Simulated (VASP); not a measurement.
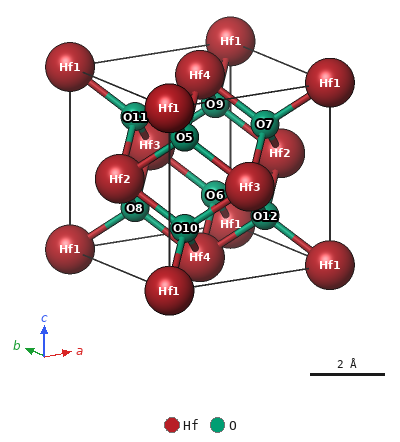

The structure (ball-and-stick view of the cell of the calculation, seen at an oblique angle; atoms are numbered from 1 in the order of the input). Near neighbours in the crystal (not all of them lie inside the picture): Hf has 8 O at 2.21 Å; O has 4 Hf at 2.21 Å.

## HfO2: core levels calculation (part 1 of 2)

- system: HfO2 (Fm-3m, 12 atoms in the cell)
- method: Kohn-Sham DFT of a periodic cell, vdW-DF-cx, VASP PAW PBE potentials, hard, no spin polarisation (VASP 6.6.1)

The structure derives from an entry of the Crystallography Open Database.

### INCAR
```
SYSTEM = HfO2
PREC = Accurate
ENCUT = 900
EDIFF = 1E-6
ISMEAR = -5
SIGMA = 0.05
LREAL = .FALSE.
LASPH = .TRUE.
NELM = 60
ALGO = Normal
ISIF = 2
LWAVE = .FALSE.
LCHARG = .FALSE.
GGA = CX
LUSE_VDW = .TRUE.
AGGAC = 0.0
ICORELEVEL = 1
NBANDS = 56
ISYM = 1
```

### KPOINTS
```
regular mesh
0
G
  5 5 5
  0 0 0
```

### POSCAR
```
Hf O 
 1.0000000000000000
     5.1150000000000002    0.0000000000000000    0.0000000000000000
     0.0000000000000000    5.1150000000000002    0.0000000000000000
     0.0000000000000000    0.0000000000000000    5.1150000000000002
 Hf  O  
   4   8
Cartesian
  0.0000000000000000  0.0000000000000000  0.0000000000000000
  0.0000000000000000  2.5575000000000001  2.5575000000000001
  2.5575000000000001  0.0000000000000000  2.5575000000000001
  2.5575000000000001  2.5575000000000001  0.0000000000000000
  1.2787500000000001  1.2787500000000001  3.8362500000000002
  3.8362500000000002  3.8362500000000002  1.2787500000000001
  3.8362500000000002  1.2787500000000001  3.8362500000000002
  1.2787500000000001  3.8362500000000002  1.2787500000000001
  3.8362500000000002  3.8362500000000002  3.8362500000000002
  1.2787500000000001  1.2787500000000001  1.2787500000000001
  1.2787500000000001  3.8362500000000002  3.8362500000000002
  3.8362500000000002  1.2787500000000001  1.2787500000000001
```

Machine: 1 thread of AMD EPYC (Zen 5), 192 GiB of memory available, shared host.

Launched with:
```bash
ase convert -i cif -o vasp HfO2.cif POSCAR
cat potpaw_PBE.64/Hf_pv/POTCAR potpaw_PBE.64/O_h/POTCAR > POTCAR
mpirun -np 1 vasp_std > vasp.out
```

### OSZICAR
```
N       E                     dE             d eps       ncg     rms          rms(c)
DAV:   1     0.849936422379E+03    0.84994E+03   -0.67561E+04  1120   0.241E+03
DAV:   2    -0.152033390870E+02   -0.86514E+03   -0.82458E+03  1432   0.522E+02
DAV:   3    -0.119626707823E+03   -0.10442E+03   -0.10332E+03  1384   0.136E+02
DAV:   4    -0.122582088487E+03   -0.29554E+01   -0.29469E+01  1368   0.231E+01
DAV:   5    -0.122663206484E+03   -0.81118E-01   -0.81084E-01  1384   0.349E+00    0.917E+01
DAV:   6    -0.101011861745E+03    0.21651E+02   -0.10893E+02  1320   0.390E+01    0.852E+01
DAV:   7    -0.100764528840E+03    0.24733E+00   -0.57728E+00  1360   0.110E+01    0.568E+01
DAV:   8    -0.100626219726E+03    0.13831E+00   -0.10900E+00  1336   0.622E+00    0.915E+00
DAV:   9    -0.100589101250E+03    0.37118E-01   -0.21967E-01  1352   0.217E+00    0.184E+00
DAV:  10    -0.100588182569E+03    0.91868E-03   -0.12375E-02  1480   0.517E-01    0.334E-01
DAV:  11    -0.100588506726E+03   -0.32416E-03   -0.11500E-03  1352   0.157E-01    0.300E-01
DAV:  12    -0.100588553910E+03   -0.47183E-04   -0.27366E-04  1536   0.649E-02    0.314E-01
DAV:  13    -0.100588541283E+03    0.12627E-04   -0.91857E-05  1344   0.373E-02    0.543E-02
DAV:  14    -0.100588542057E+03   -0.77433E-06   -0.31383E-06  1112   0.834E-03
   1 F= -.10058854E+03 E0= -.10058854E+03  d E =0.000000E+00
```

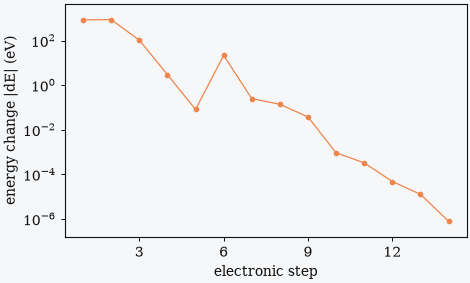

Convergence of the self-consistent field: energy change |dE| against the electronic step. It takes 14 electronic steps. The density is held fixed in the first few steps, and dE rises again when its update begins.

### Parts of OUTCAR
```
SYSTEM = HfO2
   PREC = Accurate
   ENCUT = 900
   EDIFF = 1E-6
   ISMEAR = -5
   LREAL = .FALSE.
   LASPH = .TRUE.
   NELM = 60
   ISIF = 2
   GGA = CX
   ISYM = 1

 ion  position               nearest neighbor table
   1  0.000  0.000  0.000-   5 2.21   6 2.21   7 2.21   8 2.21   9 2.21  10 2.21  11 2.21  12 2.21
                             4 3.62   2 3.62   3 3.62   2 3.62   3 3.62   2 3.62   4 3.62   2 3.62
   2  0.000  0.500  0.500-   5 2.21   6 2.21   7 2.21   8 2.21   9 2.21  10 2.21  11 2.21  12 2.21
                             4 3.62   1 3.62   3 3.62   1 3.62   4 3.62   1 3.62   3 3.62   1 3.62
   3  0.500  0.000  0.500-   5 2.21   6 2.21   7 2.21   8 2.21   9 2.21  10 2.21  11 2.21  12 2.21
                             4 3.62   1 3.62   2 3.62   1 3.62   4 3.62   2 3.62   4 3.62   4 3.62
   4  0.500  0.500  0.000-   5 2.21   6 2.21   7 2.21   8 2.21   9 2.21  10 2.21  11 2.21  12 2.21
                             3 3.62   1 3.62   2 3.62   2 3.62   3 3.62   1 3.62   3 3.62   3 3.62
   5  0.250  0.250  0.750-   1 2.21   2 2.21   3 2.21   4 2.21
   6  0.750  0.750  0.250-   1 2.21   2 2.21   3 2.21   4 2.21
   7  0.750  0.250  0.750-   1 2.21   2 2.21   3 2.21   4 2.21
   8  0.250  0.750  0.250-   1 2.21   2 2.21   3 2.21   4 2.21
   9  0.750  0.750  0.750-   1 2.21   2 2.21   3 2.21   4 2.21
  10  0.250  0.250  0.250-   1 2.21   2 2.21   3 2.21   4 2.21
  11  0.250  0.750  0.750-   1 2.21   2 2.21   3 2.21   4 2.21
  12  0.750  0.250  0.250-   1 2.21   2 2.21   3 2.21   4 2.21

  LATTYP: Found a simple cubic cell.
 ALAT       =     5.1150000000

  Lattice vectors:

 A1 = (   5.1150000000,   0.0000000000,   0.0000000000)
 A2 = (   0.0000000000,   5.1150000000,   0.0000000000)
 A3 = (   0.0000000000,   0.0000000000,   5.1150000000)

Analysis of symmetry for initial positions (statically):
=====================================================================
 Subroutine PRICEL returns following result:

  LATTYP: Found a face centered cubic cell.
 ALAT       =     5.1150000000

  Lattice vectors:

 A1 = (   2.5575000000,  -2.5575000000,   0.0000000000)
 A2 = (   2.5575000000,   0.0000000000,   2.5575000000)
 A3 = (   0.0000000000,  -2.5575000000,   2.5575000000)

   4 primitive cells build up your supercell.

 Routine SETGRP: Setting up the symmetry group for a
 simple cubic supercell.

 Subroutine GETGRP returns: Found 48 space group operations
 (whereof 48 operations were pure point group operations)
 out of a pool of 48 trial point group operations.

The static configuration has the point symmetry O_h .

Analysis of symmetry for dynamics (positions and initial velocities):
=====================================================================
 Subroutine PRICEL returns following result:

  LATTYP: Found a face centered cubic cell.
 ALAT       =     5.1150000000

  Lattice vectors:

 A1 = (   2.5575000000,  -2.5575000000,   0.0000000000)
 A2 = (   2.5575000000,   0.0000000000,   2.5575000000)
 A3 = (   0.0000000000,  -2.5575000000,   2.5575000000)

   4 primitive cells build up your supercell.

 Routine SETGRP: Setting up the symmetry group for a
 simple cubic supercell.

 Subroutine GETGRP returns: Found 48 space group operations
 (whereof 48 operations were pure point group operations)
 out of a pool of 48 trial point group operations.

The dynamic configuration has the point symmetry O_h .

 Subroutine INISYM returns: Found 48 space group operations
 (whereof 48 operations are pure point group operations),
 and found     4 'primitive' translations

----------------------------------------------------------------------------------------

                                     Primitive cell

  volume of cell :      33.4562

  direct lattice vectors                    reciprocal lattice vectors
     2.557500000 -2.557500000  0.000000000     0.195503421 -0.195503421 -0.195503421
     2.557500000  0.000000000  2.557500000     0.195503421  0.195503421  0.195503421
     0.000000000 -2.557500000  2.557500000    -0.195503421 -0.195503421  0.195503421

  length of vectors
     3.616851186  3.616851186  3.616851186     0.338621859  0.338621859  0.338621859

  position of ions in fractional coordinates (direct lattice)
     0.000000000  0.000000000  0.000000000
     0.250000000  0.250000000  0.250000000
     0.750000000  0.750000000  0.750000000

  ion indices of the primitive-cell ions
   primitive index   ion index
                 1           1
                 2           5
                 3           6

----------------------------------------------------------------------------------------

 KPOINTS: regular mesh

Automatic generation of k-mesh.
 Grid dimensions read from file:
 generate k-points for:    5    5    5

 Generating k-lattice:

  Cartesian coordinates                     Fractional coordinates (reciprocal lattice)
     0.039100684  0.000000000  0.000000000     0.200000000  0.000000000  0.000000000
     0.000000000  0.039100684  0.000000000     0.000000000  0.200000000  0.000000000
     0.000000000  0.000000000  0.039100684     0.000000000  0.000000000  0.200000000

  Length of vectors
     0.039100684  0.039100684  0.039100684

  Shift w.r.t. Gamma in fractional coordinates (k-lattice)
     0.000000000  0.000000000  0.000000000

 TETIRR: Found     57 inequivalent tetrahedra from      750

 Subroutine IBZKPT returns following result:
 ===========================================

 Found     10 irreducible k-points:

 Following reciprocal coordinates:
            Coordinates               Weight
  0.000000  0.000000  0.000000      1.000000
  0.200000  0.000000  0.000000      6.000000
  0.400000  0.000000  0.000000      6.000000
  0.200000  0.200000  0.000000     12.000000
  0.400000  0.200000  0.000000     24.000000
  0.400000  0.400000  0.000000     12.000000
  0.200000  0.200000  0.200000      8.000000
  0.400000  0.200000  0.200000     24.000000
  0.400000  0.400000  0.200000     24.000000
  0.400000  0.400000  0.400000      8.000000
   k-points           NKPTS =     10   k-points in BZ     NKDIM =     10   number of bands    NBANDS=     56
   number of dos      NEDOS =    301   number of ions     NIONS =     12
   total plane-waves  NPLWV = 125000
   dimension x,y,z NGX =    50 NGY =   50 NGZ =   50
   dimension x,y,z NGXF=   100 NGYF=  100 NGZF=  100
   ions per type =               4   8
   NGX,Y,Z   is equivalent  to a cutoff of  16.25, 16.25, 16.25 a.u.
   NGXF,Y,Z  is equivalent  to a cutoff of  32.50, 32.50, 32.50 a.u.
 SYSTEM =  HfO2
   PREC   = accura    normal or accurate (medium, high low for compatibility)
   ISTART =      0    job   : 0-new  1-cont  2-samecut
   ICHARG =      2    charge: 1-file 2-atom 10-const
   ISPIN  =      1    spin polarized calculation?
   LNONCOLLINEAR =      F non collinear calculations
   LSORBIT =      F    spin-orbit coupling
   LASPH  =      T    aspherical Exc in radial PAW
   ENCUT  =  900.0 eV  66.15 Ry    8.13 a.u.  12.51 12.51 12.51*2*pi/ulx,y,z
   NELM   =     60;   NELMIN=  2; NELMDL= -5     # of ELM steps
   EDIFF  = 0.1E-05   stopping-criterion for ELM
   LREAL  =      F    real-space projection
   EDIFFG = 0.1E-04   stopping-criterion for IOM
   NSW    =      0    number of steps for IOM
   IBRION =     -1    ionic relax: 0-MD 1-quasi-New 2-CG
   NFREE  =      0    steps in history (QN), initial steepest desc. (CG)
   ISIF   =      2    stress and relaxation
   ISYM   =      1    0-nonsym 1-usesym 2-fastsym
   POTIM  = 0.5000    time-step for ionic-motion
   TEBEG  =    0.0;   TEEND  =   0.0 temperature during run
   PSTRESS=    0.0 pullay stress
   NELECT =      88.0000    total number of electrons
   NUPDOWN=      -1.0000    fix difference up-down
   EMIN   =  10.00;   EMAX   =-10.00  energy-range for DOS
   EFERMI =   0.00;   METHOD = LEGACY
   ISMEAR =    -5;   SIGMA  =   0.05  broadening in eV -4-tet -1-fermi 0-gaus
   EFERMI_NEDOS =   21; number of points for ismear=-14 and -15
   IALGO  =     38    algorithm
   IMIX   =      4    mixing-type and parameters
     AMIX     =   0.40;   BMIX     =  1.00
     AMIX_MAG =   1.60;   BMIX_MAG =  1.00
  volume/ion in A,a.u.               =      11.15        75.26
  Fermi-wavevector in a.u.,A,eV,Ry     =   1.423607  2.690227 27.574337  2.026657
  Thomas-Fermi vector in A             =   2.544186
   LORBIT       =      0    0 simple, 1 ext, 2 COOP (PROOUT), +10 PAW based schemes
   GGA     = CX    functional components
   LHFCALC =     F    Hartree Fock is set to
   AEXX    =    0.0000 exact exchange contribution
   IVDW_NL    =     1    kernel type
   BPARAM     = 6.3000
   IVDW    =     0    specifies the selected vdW correction
   LEPSILON=     F    determine dielectric tensor
   LRPA    =     F    only Hartree local field effects (RPA)
 non-spin polarized calculation
 Fermi weights with tetrahedron method with Bloechl corrections
  energy-cutoff  :      900.00
  volume of cell :      133.82
 maximum number of plane-waves:      8240
 NGX is ok and might be reduce to    50
   NGX = 25   NGY = 25   NGZ = 25

 number of electron      87.9999991 magnetization

 Free energy of the ion-electron system (eV)
  ---------------------------------------------------
  ext. energy  EPLUGINS =         0.00000000
  ---------------------------------------------------
  free energy    TOTEN  =      -100.58854206 eV

  energy without entropy =     -100.58854206  energy(sigma->0) =     -100.58854206

 the core state eigenenergies are
   1-  1s -65250.9465  2s -11149.5884  2p  -9786.8099  3s  -2532.8625  3p  -2125.9364
       3d  -1645.0325  4s   -502.2565  4p   -368.7929  4d   -196.4963  4f     -6.7214
       5s    -56.6140
   2-  1s -65250.9465  2s -11149.5884  2p  -9786.8099  3s  -2532.8625  3p  -2125.9364
       3d  -1645.0325  4s   -502.2565  4p   -368.7929  4d   -196.4963  4f     -6.7214
       5s    -56.6140
   3-  1s -65250.9465  2s -11149.5884  2p  -9786.8099  3s  -2532.8625  3p  -2125.9364
       3d  -1645.0325  4s   -502.2565  4p   -368.7929  4d   -196.4963  4f     -6.7214
       5s    -56.6140
   4-  1s -65250.9465  2s -11149.5884  2p  -9786.8099  3s  -2532.8625  3p  -2125.9364
       3d  -1645.0325  4s   -502.2565  4p   -368.7929  4d   -196.4963  4f     -6.7214
       5s    -56.6140
   5-  1s   -499.5572
   6-  1s   -499.5572
   7-  1s   -499.5572
   8-  1s   -499.5572
   9-  1s   -499.5572
  10-  1s   -499.5572
  11-  1s   -499.5572
  12-  1s   -499.5572

 E-fermi :   4.4801     XC(G=0): -11.8824     alpha+bet :-12.8746

 val. band max:        4.3807573544   @ k =   0.0000   0.0000   0.0000
 cond. band min:       8.0476122023   @ k =   0.0000   0.0000   0.0000
 fundamental gap:      3.6668548480
 Fermi energy:         4.4800671164
```
